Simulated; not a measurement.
**CH₆AlBO: single points with varied inputs**

How do the results and run time of CH₆AlBO respond when the settings are drawn wide?

Computed with an electronic-structure code, Gaussian basis. Level: the settings change from run to run.

### 1 The molecule

An earlier PBE0-D4 in a triple-zeta def2 set relaxation fixed the geometry.

10 atoms, charge 0, spin multiplicity 1.

Atoms are counted from 1 here; the program's logs count them from 0.

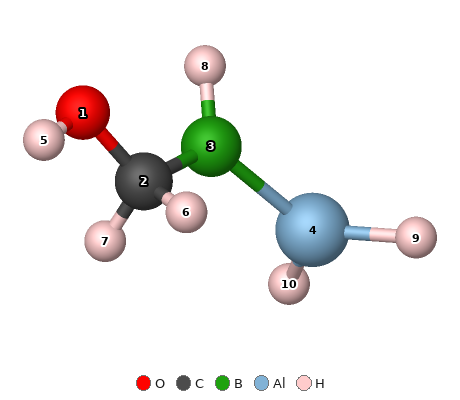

The geometry (oxygen red, carbon dark grey, boron green, aluminium light blue, hydrogen pink); atoms are numbered from 1 in the order of the file.

### 2 B97M-V/STO-3G

Set apart from the defaults: charge +1, multiplicity 2.

The input, in.yaml:

```yaml
crystal:
  periodic: [false, false, false]
  atoms:
    - {symbol: O, position_ang: [-1.246698, -1.098788, -1.645692]}
    - {symbol: C, position_ang: [-0.228620, -0.342441, -1.019907]}
    - {symbol: B, position_ang: [-0.406588, -0.169382, 0.512715]}
    - {symbol: Al, position_ang: [0.924577, 0.897603, 1.781417]}
    - {symbol: H, position_ang: [-1.058065, -1.155540, -2.585743]}
    - {symbol: H, position_ang: [0.771010, -0.786112, -1.189267]}
    - {symbol: H, position_ang: [-0.148420, 0.671955, -1.455882]}
    - {symbol: H, position_ang: [-1.376582, -0.682510, 1.006551]}
    - {symbol: H, position_ang: [2.136213, 0.164782, 2.514830]}
    - {symbol: H, position_ang: [0.716273, 2.449431, 2.083877]}
basis:
  gaussian: {orbitals: STO-3G}
total_charge: 1
magnetization: {spin_polarized: true, initial_magnetization: 1}
hamiltonian: {xc: {name: B97M-V}}
```

Launch:

```bash
> dft run in.yaml --threads 2 --pin off --events-out ev --progress --plain --max-ram 4352MiB
```

The program printed (excerpt; [...] marks lines left out):

```text
Functional definition: B97M-V
  name "B97M-V"
  cite "Mardirossian & Head-Gordon, J. Chem. Phys. 142, 074111 (2015) doi:10.1063/1.4907719"
  cite "Becke, J. Chem. Phys. 107, 8554 (1997) doi:10.1063/1.475007"
  cite "Vydrov & Van Voorhis, J. Chem. Phys. 133, 244103 (2010) doi:10.1063/1.3521275"
  # Of w^i u^j: cxij and so on, Table III.
[...]
  gx(w, u) = cx00 + cx01*u + cx02*u^2 + (cx10 + cx11*u)*w
  gss(w, u) = css00 + css02*u^2 + css10*w + (css32*w^3 + css42*w^4)*u^2
  gos(w, u) = cos00 + cos01*u + cos03*u^3 + cos10*w + cos32*w^3*u^2
[...]
      + integral(e_c_pw_mod_opposite_spin*gos(b97_w_opposite, b97_u_opposite)) + vv10(b, c)
382 factors; integrals over basis functions are off by at most 1.1e-4 eV
[...]
mean field -10316.47142347 eV, -379.1233320571 hartree, gradient 1.1e-5 eV, S^2 0.752014; 4 other end points of the search recorded, 0 dependent functions left out
reference -10316.47146151 eV, -379.1233334551 hartree; 19, 18 occupied and 11, 12 virtual orbitals, 382 factors
Total energy: -10316.47146151 eV, -379.1233334551 hartree
```

Wall time 9.5 s (2 threads of Arm Neoverse V2, shared host).

⟨S²⟩ 0.752.

### 3 wB97X-V/def2-mTZVPP

Edit in.yaml of step 2 so:

```diff
@@ -14,5 +14,3 @@
 basis:
-  gaussian: {orbitals: STO-3G}
-total_charge: 1
-magnetization: {spin_polarized: true, initial_magnetization: 1}
-hamiltonian: {xc: {name: B97M-V}}
+  gaussian: {orbitals: def2-mTZVPP}
+hamiltonian: {xc: {name: wB97X-V}}
```

Launched as before.

The program printed (excerpt; [...] marks lines left out):

```text
Functional definition: wB97X-V
  name "wB97X-V"
  cite "Mardirossian & Head-Gordon, Phys. Chem. Chem. Phys. 16, 9904 (2014) doi:10.1039/C3CP54374A"
  cite "Becke, J. Chem. Phys. 107, 8554 (1997) doi:10.1063/1.475007"
  cite "Vydrov & Van Voorhis, J. Chem. Phys. 133, 244103 (2010) doi:10.1063/1.3521275"
[...]
      + integral(e_c_pw_opposite_spin*poly(b97_u_opposite, cos0, cos1)) + vv10(b, c)
1100 factors; their error is unknown
263 factors; integrals over basis functions are off by at most 1.0e-5 eV
[...]
mean field -10452.37336836 eV, -384.1176364140 hartree, gradient 4.1e-5 eV, S^2 0.000000; 0 other end points of the search recorded, 0 dependent functions left out
reference -10452.37336594 eV, -384.1176363252 hartree; 19, 19 occupied and 95, 95 virtual orbitals, 1100 factors
Total energy: -10452.37336594 eV, -384.1176363252 hartree
```

Run time: 6 s. Hardware: 2 threads of Arm Neoverse V2, shared host.

### 4 BCCD(T)/def2-mTZVPP

This run has coordinates scaled by 1.05.

The input, in.yaml:

```yaml
crystal:
  periodic: [false, false, false]
  atoms:
    - {symbol: O, position_ang: [-1.309033, -1.153728, -1.727977]}
    - {symbol: C, position_ang: [-0.240051, -0.359563, -1.070902]}
    - {symbol: B, position_ang: [-0.426917, -0.177851, 0.538350]}
    - {symbol: Al, position_ang: [0.970806, 0.942484, 1.870488]}
    - {symbol: H, position_ang: [-1.110968, -1.213317, -2.715030]}
    - {symbol: H, position_ang: [0.809561, -0.825418, -1.248730]}
    - {symbol: H, position_ang: [-0.155841, 0.705553, -1.528676]}
    - {symbol: H, position_ang: [-1.445412, -0.716636, 1.056879]}
    - {symbol: H, position_ang: [2.243023, 0.173021, 2.640571]}
    - {symbol: H, position_ang: [0.752086, 2.571903, 2.188071]}
basis:
  gaussian: {orbitals: def2-mTZVPP}
hamiltonian: {xc: {name: HF}}
correlation: {method: bccd_t}
```

Launched as before.

The program printed (excerpt; [...] marks lines left out):

```text
Functional definition: HF
  name "HF"
  cite "Fock, Z. Phys. 61, 126 (1930) doi:10.1007/BF01340294"
  parent pbe
[...]
1052 factors; integrals over basis functions are off by at most 1.2e-3 eV
[...]
mean field -10416.32066804 eV, -382.7927241147 hartree, gradient 2.9e-6 eV, S^2 0.000000; 0 other end points of the search recorded, 0 dependent functions left out
8 core orbitals not correlated: weight in the atoms' cores, before any rotation towards them, 1.000 or more for the frozen orbitals, at most 0.000 for the correlated occupied ones
reference -10416.32066804 eV, -382.7927241147 hartree; 11, 11 occupied and 95, 95 virtual orbitals, 1052 factors
second order -13.66286948 eV of doubles, -0.00000000 eV of singles
cycle   1  -14.30817189 eV  change   -6.5e-1 eV  update   9.3e-2
[...]
cycle  10  -14.83529949 eV  change   -1.1e-5 eV  update   1.9e-5
perturbative correction -0.52406884 eV, -0.0192591747 hartree
Total energy: -10431.68003637 eV, -383.3571704898 hartree
```

It took 9.5 s on 2 threads of Arm Neoverse V2, shared host; peak memory 0.69 GiB.

### 5 PBEsol/def2-TZVPP

This run has coordinates scaled by 1.05, D4 dispersion, the search for lower states set to light.

Edit in.yaml of step 4 so:

```diff
@@ -14,4 +14,5 @@
 basis:
-  gaussian: {orbitals: def2-mTZVPP}
-hamiltonian: {xc: {name: HF}}
-correlation: {method: bccd_t}
+  gaussian: {orbitals: def2-TZVPP}
+hamiltonian: {xc: {name: PBEsol}, dispersion: d4}
+scf: {lower_state_search: light}
+output: {forces: true}
```

The command is unchanged.

The program printed (excerpt; [...] marks lines left out):

```text
Functional definition: PBEsol
  name "PBEsol"
  cite "Perdew et al., Phys. Rev. Lett. 100, 136406 (2008) doi:10.1103/PhysRevLett.100.136406"
  cite "Perdew, Burke & Ernzerhof, Phys. Rev. Lett. 77, 3865 (1996) doi:10.1103/PhysRevLett.77.3865"
  parent pbesol
[...]
1123 factors; their error is unknown
[...]
mean field -10416.91277481 eV, -382.8144836374 hartree, gradient 2.1e-5 eV, S^2 0.000000; 0 other end points of the search recorded, 0 dependent functions left out
[...]
reference -10416.91282784 eV, -382.8144855860 hartree; 19, 19 occupied and 200, 200 virtual orbitals, 1123 factors
Total energy: -10416.96268692 eV, -382.8163178733 hartree
Atom 0 at    -1.309033    -1.153728    -1.727977 Å, force     1.411241     0.792713    -0.500886 eV/Å
Atom 1 at    -0.240051    -0.359563    -1.070902 Å, force    -0.112793    -0.042824     0.126519 eV/Å
Atom 2 at    -0.426917    -0.177851     0.538350 Å, force    -0.117676    -0.223068    -0.799433 eV/Å
Atom 3 at     0.970806     0.942484     1.870488 Å, force    -0.098800    -0.084278    -0.125813 eV/Å
Atom 4 at    -1.110968    -1.213317    -2.715030 Å, force    -0.127736     0.208272     1.544402 eV/Å
Atom 5 at     0.809561    -0.825418    -1.248730 Å, force    -1.128974     0.454443     0.169130 eV/Å
Atom 6 at    -0.155841     0.705553    -1.528676 Å, force    -0.127597    -1.131881     0.457891 eV/Å
Atom 7 at    -1.445412    -0.716636     1.056879 Å, force     0.776821     0.410993    -0.398493 eV/Å
Atom 8 at     2.243023     0.173021     2.640571 Å, force    -0.564921     0.334939    -0.336293 eV/Å
Atom 9 at     0.752086     2.571903     2.188071 Å, force     0.090433    -0.719308    -0.137025 eV/Å
Dipole moment:     0.200420     0.064899    -0.330066 e Å
```

Wall time 3.1 s (2 threads of Arm Neoverse V2, shared host).

Largest force 1.694 eV/Å, dipole 1.88 D.

### 6 RPA/def2-mTZVP

Options: charge +1, multiplicity 2.

The input, in.yaml:

```yaml
crystal:
  periodic: [false, false, false]
  atoms:
    - {symbol: O, position_ang: [-1.246698, -1.098788, -1.645692]}
    - {symbol: C, position_ang: [-0.228620, -0.342441, -1.019907]}
    - {symbol: B, position_ang: [-0.406588, -0.169382, 0.512715]}
    - {symbol: Al, position_ang: [0.924577, 0.897603, 1.781417]}
    - {symbol: H, position_ang: [-1.058065, -1.155540, -2.585743]}
    - {symbol: H, position_ang: [0.771010, -0.786112, -1.189267]}
    - {symbol: H, position_ang: [-0.148420, 0.671955, -1.455882]}
    - {symbol: H, position_ang: [-1.376582, -0.682510, 1.006551]}
    - {symbol: H, position_ang: [2.136213, 0.164782, 2.514830]}
    - {symbol: H, position_ang: [0.716273, 2.449431, 2.083877]}
basis:
  gaussian: {orbitals: def2-mTZVP}
total_charge: 1
magnetization: {spin_polarized: true, initial_magnetization: 1}
hamiltonian: {xc: {name: PBE}}
correlation: {method: rpa}
```

Launched as before.

The program printed (excerpt; [...] marks lines left out):

```text
Functional definition: PBE
  name "PBE"
  cite "Perdew, Burke & Ernzerhof, Phys. Rev. Lett. 77, 3865 (1996) doi:10.1103/PhysRevLett.77.3865"
  parent pbe
[...]
975 factors; integrals over basis functions are off by at most 1.1e-3 eV
[...]
mean field -10436.45236784 eV, -383.5325504367 hartree, gradient 2.1e-6 eV, S^2 0.752631; 7 other end points of the search recorded, 0 dependent functions left out
8 core orbitals not correlated: weight in the atoms' cores, before any rotation towards them, 1.000 or more for the frozen orbitals, at most 0.000 for the correlated occupied ones
reference -10405.61685212 eV, -382.3993661350 hartree; 11, 10 occupied and 83, 84 virtual orbitals, 975 factors
Total energy: -10427.84917320 eV, -383.2163888649 hartree
```

It took 11 s on 2 threads of Arm Neoverse V2, shared host.

⟨S²⟩ 0.753.

### 7 r2SCAN50/aug-cc-pVTZ

Options: atoms shaken by 0.15 Å, D4 dispersion, high accuracy, the search for lower states set to full.

The input, in.yaml:

```yaml
crystal:
  periodic: [false, false, false]
  atoms:
    - {symbol: O, position_ang: [-1.224181, -1.238182, -1.889479]}
    - {symbol: C, position_ang: [0.078547, -0.423582, -1.175960]}
    - {symbol: B, position_ang: [-0.618286, -0.159442, 0.656778]}
    - {symbol: Al, position_ang: [1.038670, 0.907531, 1.925159]}
    - {symbol: H, position_ang: [-1.078484, -1.101461, -2.353788]}
    - {symbol: H, position_ang: [0.775656, -0.807668, -1.223700]}
    - {symbol: H, position_ang: [0.065216, 0.444718, -1.262325]}
    - {symbol: H, position_ang: [-1.343053, -0.683805, 0.696918]}
    - {symbol: H, position_ang: [2.124802, 0.058919, 2.480917]}
    - {symbol: H, position_ang: [0.479769, 2.695010, 1.988389]}
basis:
  gaussian: {orbitals: aug-cc-pVTZ}
hamiltonian: {xc: {name: r2SCAN50}, dispersion: d4}
accuracy: high
scf: {lower_state_search: full}
output: {forces: true}
```

Same command.

The program printed (excerpt; [...] marks lines left out):

```text
Functional definition: r2SCAN50
  name "r2SCAN50"
  cite "Bursch, Neugebauer, Ehlert & Grimme, J. Chem. Phys. 156, 134105 (2022) doi:10.1063/5.0086040"
  cite "Furness, Kaplan, Ning, Perdew & Sun, J. Phys. Chem. Lett. 11, 8208 (2020) doi:10.1021/acs.jpclett.0c02405"
  cite "Furness, Kaplan, Ning, Perdew & Sun, J. Phys. Chem. Lett. 11, 9248 (2020) doi:10.1021/acs.jpclett.0c03077"
  parent r2scan
[...]
4809 factors; integrals over basis functions are off by at most 3.6e-9 eV
[...]
mean field -10422.00929542 eV, -383.0017773152 hartree, gradient 6.2e-8 eV, S^2 0.000000; 0 other end points of the search recorded, 0 dependent functions left out
[...]
reference -10422.00929673 eV, -383.0017773632 hartree; 19, 19 occupied and 307, 307 virtual orbitals, 4809 factors
Total energy: -10422.06584792 eV, -383.0038555809 hartree
Atom 0 at    -1.224181    -1.238182    -1.889479 Å, force   -40.665258   -39.852777   149.513279 eV/Å
Atom 1 at     0.078547    -0.423582    -1.175960 Å, force   -25.698156    -2.574899     6.793525 eV/Å
Atom 2 at    -0.618286    -0.159442     0.656778 Å, force    16.313498     7.960983    -3.008218 eV/Å
Atom 3 at     1.038670     0.907531     1.925159 Å, force    -4.052140     2.049436    -1.498596 eV/Å
Atom 4 at    -1.078484    -1.101461    -2.353788 Å, force    44.836999    42.520474  -148.464948 eV/Å
Atom 5 at     0.775656    -0.807668    -1.223700 Å, force    20.844985   -12.468848    -1.879110 eV/Å
Atom 6 at     0.065216     0.444718    -1.262325 Å, force    -0.732973    13.546283    -3.270885 eV/Å
Atom 7 at    -1.343053    -0.683805     0.696918 Å, force   -13.296042    -8.671989     1.107528 eV/Å
Atom 8 at     2.124802     0.058919     2.480917 Å, force     1.240346    -0.459916     0.583877 eV/Å
Atom 9 at     0.479769     2.695010     1.988389 Å, force     1.208742    -2.048746     0.123548 eV/Å
Dipole moment:     0.531499     0.257759     0.259421 e Å
```

Run time: 93 s. Hardware: 2 threads of Arm Neoverse V2, shared host; peak memory 3.3 GiB.

Largest force 160.811 eV/Å, dipole 3.10 D.

(Continued in part 2 of 2.)
